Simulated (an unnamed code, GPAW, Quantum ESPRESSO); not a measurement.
# Bands by layer and vacuum level of the (111) face of fcc Al (9-atom slab), part 2 of 8

Wanted: the bands by layer, the work function or ionisation potential, and valence spectra of the (111) face of fcc Al (9-atom slab).

What experiments report for this system:
- Work function, clean Al(111): 4.24 eV (quoted literature experimental value). Quoted in “Microstructure, Corrosion and Mechanical Properties of TiC Particles/Al-5Mg Composite Fillers for Tungsten Arc Welding of 5083 Aluminum Alloy”, 2019, pmc:6766326.

unnamed code, Quantum ESPRESSO 7.5 and GPAW 26.7.0; DFT, PBE, plane-wave PAW, default files, scalar-relativistic (the session's first sound run).

So far, work function, upper face (eV): step 3 (relaxing the atoms) 4.04.

**4. Bands by layer**

This is the main run. States are solved along the surface zone's path and weighed by where they lie along the normal, since photoemission sees the top layers.

Input file input.yaml:

```yaml
crystal:
  lattice:
    - [2.8635066922, 0.0, 0.0]
    - [1.4317533461, 2.4798695393, 0.0]
    - [0.0, 0.0, 34.7043473889]
  atoms:
    - { symbol: Al, position: [0.0, 0.0, 0.7677437414] }
    - { symbol: Al, position: [0.3333333333, 0.3333333333, 0.7002717582] }
    - { symbol: Al, position: [0.6666666667, 0.6666666667, 0.6341428545] }
    - { symbol: Al, position: [0.0, 0.0, 0.567370333] }
    - { symbol: Al, position: [0.3333333333, 0.3333333333, 0.5] }
    - { symbol: Al, position: [0.6666666667, 0.6666666667, 0.432629667] }
    - { symbol: Al, position: [0.0, 0.0, 0.3658571455] }
    - { symbol: Al, position: [0.3333333333, 0.3333333333, 0.2997282418] }
    - { symbol: Al, position: [0.6666666667, 0.6666666667, 0.2322562586] }
kpoints:
  mp_grid: { grid: [18, 18, 1] }
scf:
  occupations: { method: fermi_dirac, width: 0.05 }
  n_extra_bands: 10
hamiltonian:
  xc: pbe
  pseudopotentials: { kind: paw }
output:
  forces: true
  write_potential: true
  volumetric_format: []
  efg: { contact_densities: true }
  dos:
    projected: true
    de: 0.05
    e_range: [-30, 12]
    method: { smearing: { sigma: 0.15, scheme: gaussian } }
  eigenstates:
    kpoints:
      - [-0.33333333, 0.33333333, 0.0]
      - [-0.36666667, 0.31666667, 0.0]
      - [-0.4, 0.3, 0.0]
      - [-0.43333333, 0.28333333, 0.0]
      - [-0.46666667, 0.26666667, 0.0]
      - [0.5, 0.25, 0.0]
      # [... 40 more points ...]
      - [-0.36666667, 0.26666667, 0.0]
      - [-0.35, 0.3, 0.0]
    e_range: [-8.0, 4.0]
    unfold:
      supercell_matrix: [[1, 0, 0], [0, 1, 0], [0, 0, 1]]
      layers:
        axis: 3
        edges: [0.116997, 0.332792, 0.399463, 0.600537, 0.667207, 0.883003]
```

Run with:

```sh
$ dft run input.yaml --threads 4 --pin off --max-ram 12288MiB --backend cpu --events-out ev --progress --plain --runs-dir out
```

Numbers of over 12 decimals in the logs are rounded to 6 here.

Output:

```text
[...]
Crystal: 9 atoms, lattice volume = 246.440 Å³
Basis set: ecut = 420 eV, 4831 PW (Γ), exchange–correlation on 40×40×480 points (8 copies of the dense FFT grid, shifted against one another)
Bands: 24, of which v1, the nominal top of the filled ones, is band 14 counted from 1 (13 counted from 0)
Symmetry: 12 space group operations
[...]
k-points: 37 of 324
[...]
SCF iter   1: F=—  HF=-4836.816895 eV  |F-HF|=—  |Δ(HF+E_count)|=         —  Δρ=1.01e-3  dr2=3.66e-2  ethr=1.77e-3  ⟨swp⟩=10.9  Hψ=6551  notcnv=0  defer=18
[...]
SCF iter   6: F=-4836.816124 eV  HF=-4836.816124 eV  |F-HF|=6.23e-9  |Δ(HF+E_count)|=   5.17e-8  Δρ=6.96e-7  dr2=1.63e-9  ethr=1.53e-10  ⟨swp⟩=20.8  Hψ=7940  notcnv=0
SCF 1 converged in 6 iterations: F = -4836.816124 eV  dr2 = 1.63e-9
[...]
SCF converged after 6 iterations
Free energy (F): -4836.816124 eV
[...]
Internal energy: -4836.788106 eV  (E = F + TS)
E sigma→0 (E₀):  -4836.802115 eV
Entropy (-TS):   -0.028018 eV (-3.113 meV/atom)
Fermi energy:    3.183057 eV
[...]
--- Forces (eV/Å), atoms counted from 1 ---
  atom   1  Al    -0.00000000     0.00000000     0.02661394
  atom   2  Al     0.00000000     0.00000000     0.03492372
  atom   3  Al     0.00000000    -0.00000000    -0.01667192
  atom   4  Al    -0.00000000    -0.00000000    -0.06339103
  atom   5  Al    -0.00000000    -0.00000000     0.00000000
  atom   6  Al     0.00000000     0.00000000     0.06339103
  atom   7  Al     0.00000000     0.00000000     0.01667192
  atom   8  Al     0.00000000    -0.00000000    -0.03492372
  atom   9  Al     0.00000000    -0.00000000    -0.02661394
  max |Σ_I F_I| component: 7.08e-18 eV/Å
--- PAW observables at the nuclei: V_zz in 10²¹ V/m², potentials from the cell's mean, atoms counted from 1 ---
  atom   1  Al V_zz =    +1.229437   η = 0.0000   by run symmetry: allowed
            electrostatic potential = -1223.890482 V   contact ρ = 10088.747992 e/Å³
  atom   2  Al V_zz =    -0.462458   η = 0.0000   by run symmetry: allowed
            electrostatic potential = -1224.038606 V   contact ρ = 10086.914853 e/Å³
  atom   3  Al V_zz =    -0.182008   η = 0.0000   by run symmetry: allowed
            electrostatic potential = -1224.032541 V   contact ρ = 10086.850408 e/Å³
  atom   4  Al V_zz =    +0.042896   η = 0.0000   by run symmetry: allowed
            electrostatic potential = -1224.004711 V   contact ρ = 10086.926162 e/Å³
  atom   5  Al V_zz =    +0.107593   η = 0.0000   by run symmetry: allowed
            electrostatic potential = -1223.993969 V   contact ρ = 10086.867764 e/Å³
  atom   6  Al V_zz =    +0.042896   η = 0.0000   by run symmetry: allowed
            electrostatic potential = -1224.004711 V   contact ρ = 10086.926162 e/Å³
  atom   7  Al V_zz =    -0.182008   η = 0.0000   by run symmetry: allowed
            electrostatic potential = -1224.032541 V   contact ρ = 10086.850408 e/Å³
  atom   8  Al V_zz =    -0.462458   η = 0.0000   by run symmetry: allowed
            electrostatic potential = -1224.038606 V   contact ρ = 10086.914853 e/Å³
  atom   9  Al V_zz =    +1.229437   η = 0.0000   by run symmetry: allowed
            electrostatic potential = -1223.890482 V   contact ρ = 10088.747992 e/Å³
--- Band table (eV; the first three rows and the last of 37) ---
  k-point 0: bands = [... 10 lower, 0.7380, 2.2467, 3.7431, 5.1922, 6.3601, 7.1367, 7.3791, 8.5680, ... 6 higher]
  k-point 1: bands = [... 10 lower, 0.8076, 2.3154, 3.8107, 5.2590, 6.4290, 7.2071, 7.4502, 8.6352, ... 6 higher]
  k-point 2: bands = [... 10 lower, 1.0157, 2.5205, 4.0116, 5.4561, 6.6314, 7.4143, 7.6600, 8.8212, ... 6 higher]
  k-point 36: bands = [... 10 lower, 1.0825, 1.0825, 1.4905, 1.6694, 1.6694, 1.9524, 2.5589, 2.5589, ... 6 higher]
```

Run time: 8.8 s. Hardware: 4 threads of Arm Neoverse V1, shared host; peak memory 0.66 GiB.

This step gave:

```
free energy                                    : -4836.8161 eV
energy at zero smearing                        : -4836.8021 eV
smearing term TS                               : 0.02802 eV
Fermi energy                                   : 3.183 eV
zero of energy                                 : Fermi level
share of occupied states in no projected shell : 0.0152 of the occupied states in the window
DOS at the Fermi level                         : 3.368 states/eV/cell
work function, upper face                      : 4.080 eV
work function, lower face                      : 4.080 eV
```

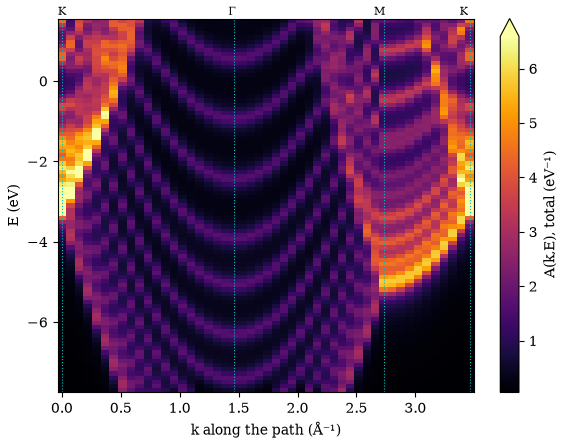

A(k,E), total over k along the path and E. Zero: Fermi level.

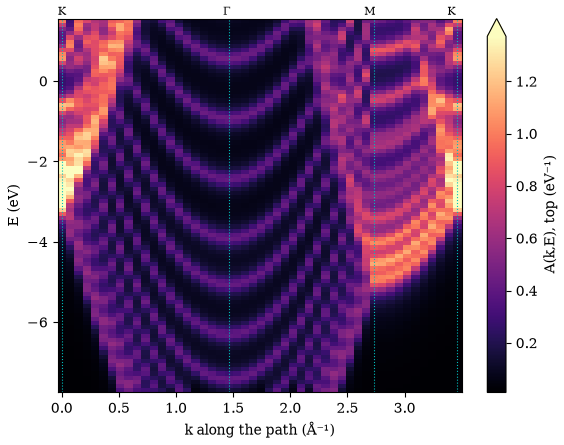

A(k,E), top over k along the path and E. Zero: Fermi level.

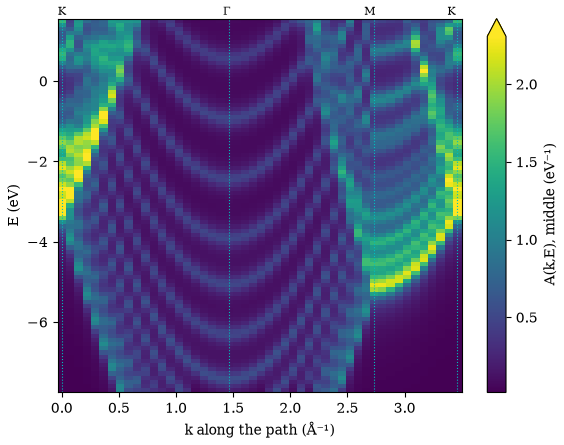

A(k,E), middle over k along the path and E. Zero: Fermi level.

Peaks of A(k,E) at the labelled points: for each region the eleven nearest the zero at most, each over 6 % of that point's highest, and the highest may be left out; weight and spread sum the levels within three half widths or 0.3 eV, so near peaks share levels. Peaks of the spectral function, the first 40 of 69 rows:

```tsv
point	weight on	E (eV)	A (1/eV)	weight near the peak	rms spread of levels (eV)
K	total	-3.1	8.914	9	0.248
K	total	-2.7	6.758	12	0.422
K	total	-2.14	6.26	7	0.344
K	total	-1.54	5.6	6	0.319
K	total	-0.62	3.887	2	0
K	total	0.62	4.485	3	0.091
K	total	1.54	4.64	3	0.068
K	top	-3.04	1.567	1.703	0.24
K	top	-2.66	1.663	2.465	0.394
K	top	-2.16	1.536	1.856	0.344
K	top	-1.6	1.098	1.181	0.315
K	top	-0.62	1.232	0.684	0
K	top	0.6	1.099	0.705	0.082
K	top	1.56	1.035	0.676	0.07
K	middle	-3.2	3.395	2.914	0.222
K	middle	-2.68	2.304	4.361	0.445
K	middle	-2.14	2.23	2.328	0.312
K	middle	-1.52	1.93	2.171	0.338
K	middle	-0.64	0.769	0.742	0.3
K	middle	0.64	1.533	1.075	0.095
K	middle	1.54	1.573	0.989	0.062
Γ	total	-7.42	1.662	1	0
Γ	total	-6.32	1.698	1	0
Γ	total	-5.08	1.704	1	0
Γ	total	-3.92	1.697	1	0
Γ	total	-2.44	1.677	1	0
Γ	total	-0.94	1.675	1	0
Γ	total	0.56	1.679	1	0
Γ	top	-7.42	0.422	0.254	0
Γ	top	-6.32	0.416	0.245	0
Γ	top	-5.08	0.425	0.249	0
Γ	top	-3.92	0.43	0.253	0
Γ	top	-2.44	0.426	0.254	0
Γ	top	-0.94	0.445	0.266	0
Γ	top	0.56	0.455	0.271	0
Γ	middle	-7.42	0.563	0.341	0
Γ	middle	-6.32	0.498	0.292	0
Γ	middle	-5.08	0.508	0.298	0
Γ	middle	-3.92	0.499	0.294	0
Γ	middle	-2.44	0.488	0.291	0
```

The DOS has structure finer than the step of the table below, so its rows give means over 1 eV, whole bins alone (the curve runs from -12.8 to 1.27 eV). Peaks (eV: height): total -4.3: 3.23, -3.8: 3.66, -3.0: 3.96, -2.0: 3.74, -1.3: 3.72, -0.3: 4.52, 0.5: 4.48; Al 3p -4.3: 2.19, -3.8: 2.54, -3.0: 2.92, -2.0: 2.86, -1.3: 2.59, -0.4: 3.01, 0.5: 2.92; Al 3s -7.2: 0.829, -6.3: 0.908, -4.8: 1.03, -3.8: 1.08, -2.9: 0.996, -0.3: 1.37, 0.5: 1.29.

The DOS by E, zero at the Fermi level; means over each step; values in states/eV/cell:

```tsv
E (eV)	total	Al 3p	Al 3s
-12	0	0	0
-11	0.255	0.0743	0.180
-10	0.975	0.499	0.474
-9	1.42	0.873	0.543
-8	1.83	1.19	0.629
-7	2.10	1.39	0.698
-6	2.48	1.65	0.815
-5	2.70	1.79	0.891
-4	3.07	2.09	0.941
-3	3.32	2.42	0.858
-2	3.33	2.42	0.844
-1	3.47	2.30	1.05
0	3.83	2.53	1.11
```

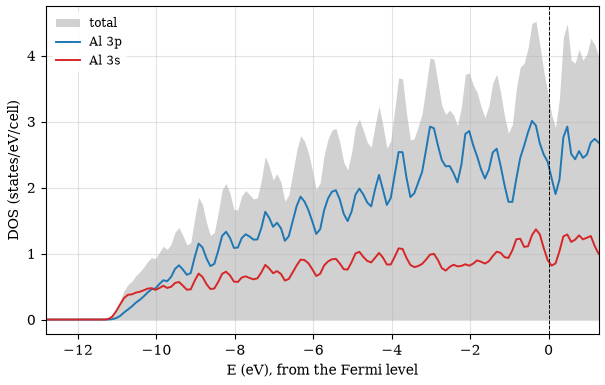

DOS, plotted against E.

This run's widths, added to any smearing of the DOS itself: Gaussian 0.45 eV, Lorentzian 0.1 eV plus 0.08 an eV of depth. The intensity by binding energy, zero at the Fermi level; values in % of the maximum within 13 eV:

```tsv
binding energy (eV)	21.2 eV	150 eV	400 eV	1486.7 eV	5414.7 eV
0	52.8	53.0	52.8	52.5	52.3
2	81.2	84.5	81.9	77.1	74.7
4	77.8	76.8	77.7	78.1	78.2
6	63.0	60.5	62.7	64.8	65.6
8	47.0	44.0	46.7	49.4	50.6
10	27.4	23.2	27.0	31.7	33.9
12	-	3.20	3.73	4.42	4.74
```

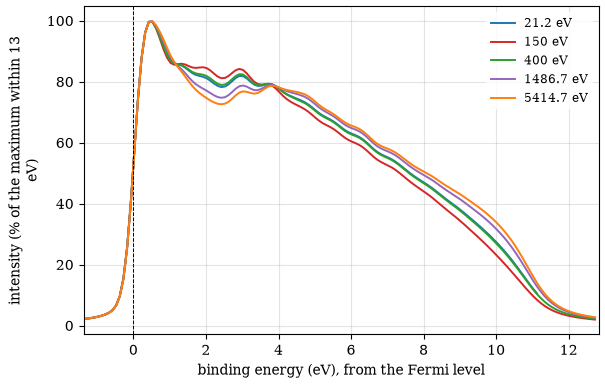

Intensity, plotted against binding energy.

Maxima picked by a test of local sharpness, so broad peaks and shoulders can be missing; peaks within 0.45 eV of a curve's cut are left out. Valence peaks, by row:

```tsv
photon energy (eV)	binding energy (eV)	height (% of the maximum within 13 eV)	main shell	its share (%)
21.2	3.75	79.31	Al 3s	60.62
21.2	2.95	81.95	Al 3s	56.07
21.2	0.45	100	Al 3s	60.79
150	2.95	84.19	Al 3p	62.61
150	0.45	100	Al 3p	58.27
400	3.75	79.33	Al 3s	57.41
400	2.95	82.52	Al 3s	52.79
400	0.45	100	Al 3s	57.62
1487	3.8	78.95	Al 3s	82.29
1487	3	78.75	Al 3s	79.51
1487	0.5	100	Al 3s	82.55
5415	3.85	78.68	Al 3s	94.59
5415	3.05	76.81	Al 3s	93.61
5415	0.5	100	Al 3s	94.66
```

The planar mean, electrostatic potential oscillates, so the rows of the table below give means over windows of 2.31 Å about each position, cut where the curve ends. Its maxima inside the range that stand out by 2 % of the span (Å: eV): 9.3: -0.425, 11.6: -0.666, 13.9: -0.576, 16.2: -0.448, 18.5: -0.448, 20.8: -0.576, 23.1: -0.666, 25.4: -0.425. Its minima: 8.1: -7.24, 10.4: -7.37, 12.7: -7.35, 15.0: -7.34, 17.4: -7.33, 19.7: -7.34, 22.0: -7.35, 24.3: -7.37, 26.6: -7.24.

From the Fermi level. Table of planar mean, electrostatic potential by z; means over each step:

```tsv
z (Å)	planar mean, electrostatic potential (eV)
1.16	4.08
3.46	4.08
5.77	3.54
8.08	-4.43
10.39	-4.64
12.70	-4.66
15.01	-4.63
17.32	-4.61
19.63	-4.63
21.94	-4.65
24.25	-4.64
26.56	-4.46
28.87	3.46
31.18	4.08
33.49	4.08
```

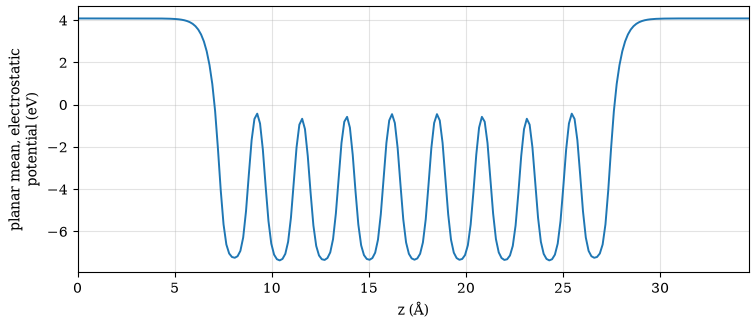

Planar mean, electrostatic potential against z.

Shapes are the site's partial DOS without matrix elements, which overweights lines from ligand s bands. The intensity by emission energy less the core level's binding energy, zero at the Fermi level; read off at these points; values in % of the unpolarised maximum:

```tsv
emission energy less the core level's binding energy (eV)	Al K-beta	Al K-beta, E along x	Al K-beta, E along y	Al K-beta, E along z	Al L2,3
-12.0	3.89	3.96	3.96	3.76	3.69
-10.0	20.8	21.1	21.1	20.1	30.8
-8.0	46.0	46.9	46.9	44.1	44.7
-6.0	64.3	66.5	66.5	60.0	57.4
-4.0	83.8	87.6	87.6	76.2	68.5
-2.9	98.5	101	101	94.6	67.6
-2.0	99.9	98.8	98.8	102	64.2
-0.6	96.7	91.3	91.3	107	88.1
-0.5	97.4	92.7	92.7	106	91.1
0.0	57.2	53.9	53.9	59.0	42.6
```

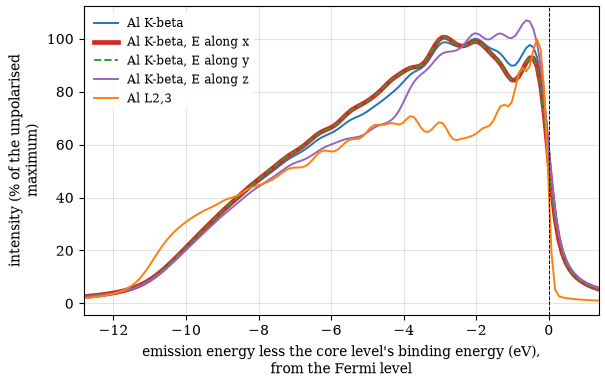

Intensity, plotted against emission energy less the core level's binding energy.

Shapes are the site's partial DOS without matrix elements, which overweights lines from ligand s bands. Emission peaks, by row:

```tsv
line	energy (eV)	height (%)
Al K-beta	-2.85	98.69
Al K-beta	-2	100
Al K-beta	-0.5	97.7
Al K-beta, E along x	-2.9	100.6
Al K-beta, E along x	-2	98.92
Al K-beta, E along x	-0.45	93.07
Al K-beta, E along y	-2.9	100.6
Al K-beta, E along y	-2	98.92
Al K-beta, E along y	-0.45	93.07
Al K-beta, E along z	-2	102.1
Al K-beta, E along z	-1.35	102
Al K-beta, E along z	-0.6	107.1
Al L2,3	-6.15	57.76
Al L2,3	-4.35	68.11
Al L2,3	-3.8	70.86
Al L2,3	-3	68.55
Al L2,3	-1.25	75.12
Al L2,3	-0.75	89.03
Al L2,3	-0.3	100
```

The spectra weight each projected shell by its atomic cross section (Dirac–Hartree–Slater) and angular factor, for unpolarised light with the analyser at 90° from the beam. Broadening, on top of any smearing of the DOS itself: a Gaussian of 0.45 eV and a Lorentzian of 0.1 eV plus 0.08 times the binding energy (full widths), Fermi edge at 77 K. Each atom is damped by exp[−depth/(λ cos θ)], θ = 30° from the normal, λ from the universal curve. Curves are cut 10 eV under the photon energy, above any shell that the free atom's threshold puts out of reach, or at the lower edge of the window: 11.2 eV at 21.2 eV, 12.8 eV at 150 eV, 12.8 eV at 400 eV, 12.8 eV at 1486.7 eV and 12.8 eV at 5414.7 eV. Dipole terms alone, which is rough above 3 keV; no background, satellites or final-state effects.

How the area divides among the shells (%):

```tsv
shell	21.2 eV	150 eV	400 eV	1486.7 eV	5414.7 eV
Al 3s	62.7	44.2	59.5	83.4	95.0
Al 3p	37.3	55.8	40.5	16.6	5.0
```

Regions along c: top from 23.2 to 30.6 Å, middle from 13.9 to 20.8 Å.

States with weight above 0.08 nearest the zero at K of the zone, within the window kept, -8.0 to 1.6 eV (levels that the program groups as degenerate share a row):

```tsv
E (eV)	weight, total	weight, top	weight, middle
-2.21	1.00	0.32	0.30
-2.10	2.00	0.44	0.80
-1.69	1.00	0.26	0.17
-1.51	2.00	0.31	0.78
-1.23	1.00	0.17	0.42
-0.62	2.00	0.68	0.32
0.58	2.00	0.54	0.60
0.77	1.00	0.17	0.47
1.52	1.00	0.21	0.38
1.52	1.00	0.21	0.38
```

States with weight above 0.08 nearest the zero at Γ of the zone, within the window kept, -8.0 to 1.6 eV (levels that the program groups as degenerate share a row):

```tsv
E (eV)	weight, total	weight, top	weight, middle
-7.43	1.00	0.25	0.34
-6.31	1.00	0.24	0.29
-5.07	1.00	0.25	0.30
-3.92	1.00	0.25	0.29
-2.44	1.00	0.25	0.29
-0.94	1.00	0.27	0.30
0.56	1.00	0.27	0.26
```

States with weight above 0.08 nearest the zero at M of the zone, within the window kept, -8.0 to 1.6 eV (levels that the program groups as degenerate share a row):

```tsv
E (eV)	weight, total	weight, top	weight, middle
-3.45	1.00	0.25	0.21
-3.36	1.00	0.16	0.36
-2.85	1.00	0.23	0.32
-2.38	1.00	0.27	0.28
-1.65	1.00	0.29	0.28
-1.35	1.00	0.22	0.39
-0.51	1.00	0.20	0.38
-0.43	1.00	0.26	0.26
0.74	1.00	0.24	0.28
0.75	1.00	0.28	0.28
```

The largest force component on a free atom is 0.035 eV/Å, a little over the usual target of 0.03 eV/Å. The work function differs by 0.04 eV from that of the relaxation's coarser mesh, a measure of the mesh error. At the Fermi level the DOS is 3.37 states/eV a cell, and on the broadened curves Al 3p holds 69 % of the total there.

(Part 2 of 8 ends here.)

[Logs are printed without paths, hosts, clocks, repeated set-up lines and the standing remarks that a program may print on its own settings, such as how far it seeks lower states.]

[Hosts, paths, dates, database ids (printed as entryN), source tags and the programs' standing remarks are cut or masked in the printed files.]

[Maps of the electrostatic potential energy from the unnamed code leave out the sawtooth potential of an applied field or a dipole correction, so their vacuum need not be flat; work functions include it.]
